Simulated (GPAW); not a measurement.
# Momentum dependence of losses in Ge

Germanium (Ge) in the cubic space group Fd3̄m; a = 5.658 Å. GPAW computed the loss function with PBE in the random-phase approximation, with local fields, on 11 × 11 × 11 k-points and with Lorentzian lines of 0.30 eV full width. Each curve belongs to one momentum that the fast electron hands over, and is widened by a Gaussian of 0.8 eV, much as a spectrometer would do.

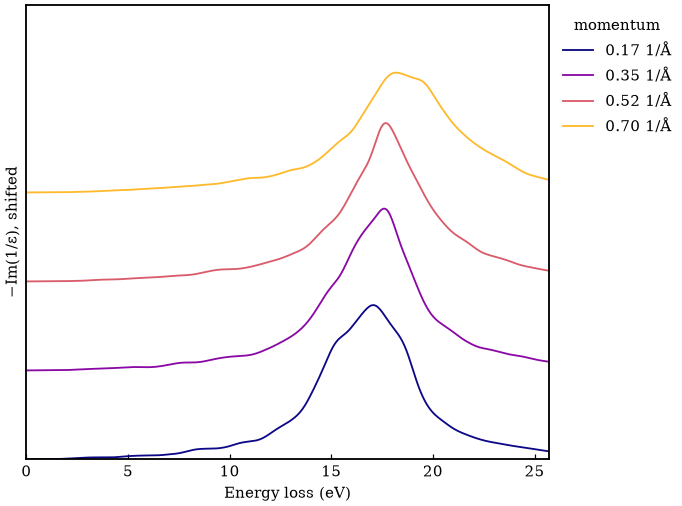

```
momentum (1/Å)  highest point (eV)  its height
          0.17                17.1        3.56
          0.35                17.6        3.74
          0.52                17.7        3.66
          0.70                18.2        2.77
```

The highest point moves up with momentum, from 17.1 to 18.2 eV. The momentum points along a body diagonal of the cube.

Small ripples in the curves can come from the mesh.

Wall times in the study that this comes from, which may hold more runs than are used here (GPAW, PBE, Ge, 2 atoms, cutoff 500 eV), all on 1 thread of Arm Neoverse V2, shared host:

| run | k-mesh | local-field cutoff | wall time |
| --- | --- | --- | --- |
| SCF | 7×7×7 | – | 3.9 s |
| states at fixed density | 11×11×11 | – | 33 s |
| loss spectrum | 11×11×11 | 50 eV | 36 s |

Each time is that of one step. Some steps read the files of earlier runs, which need not all be listed here.
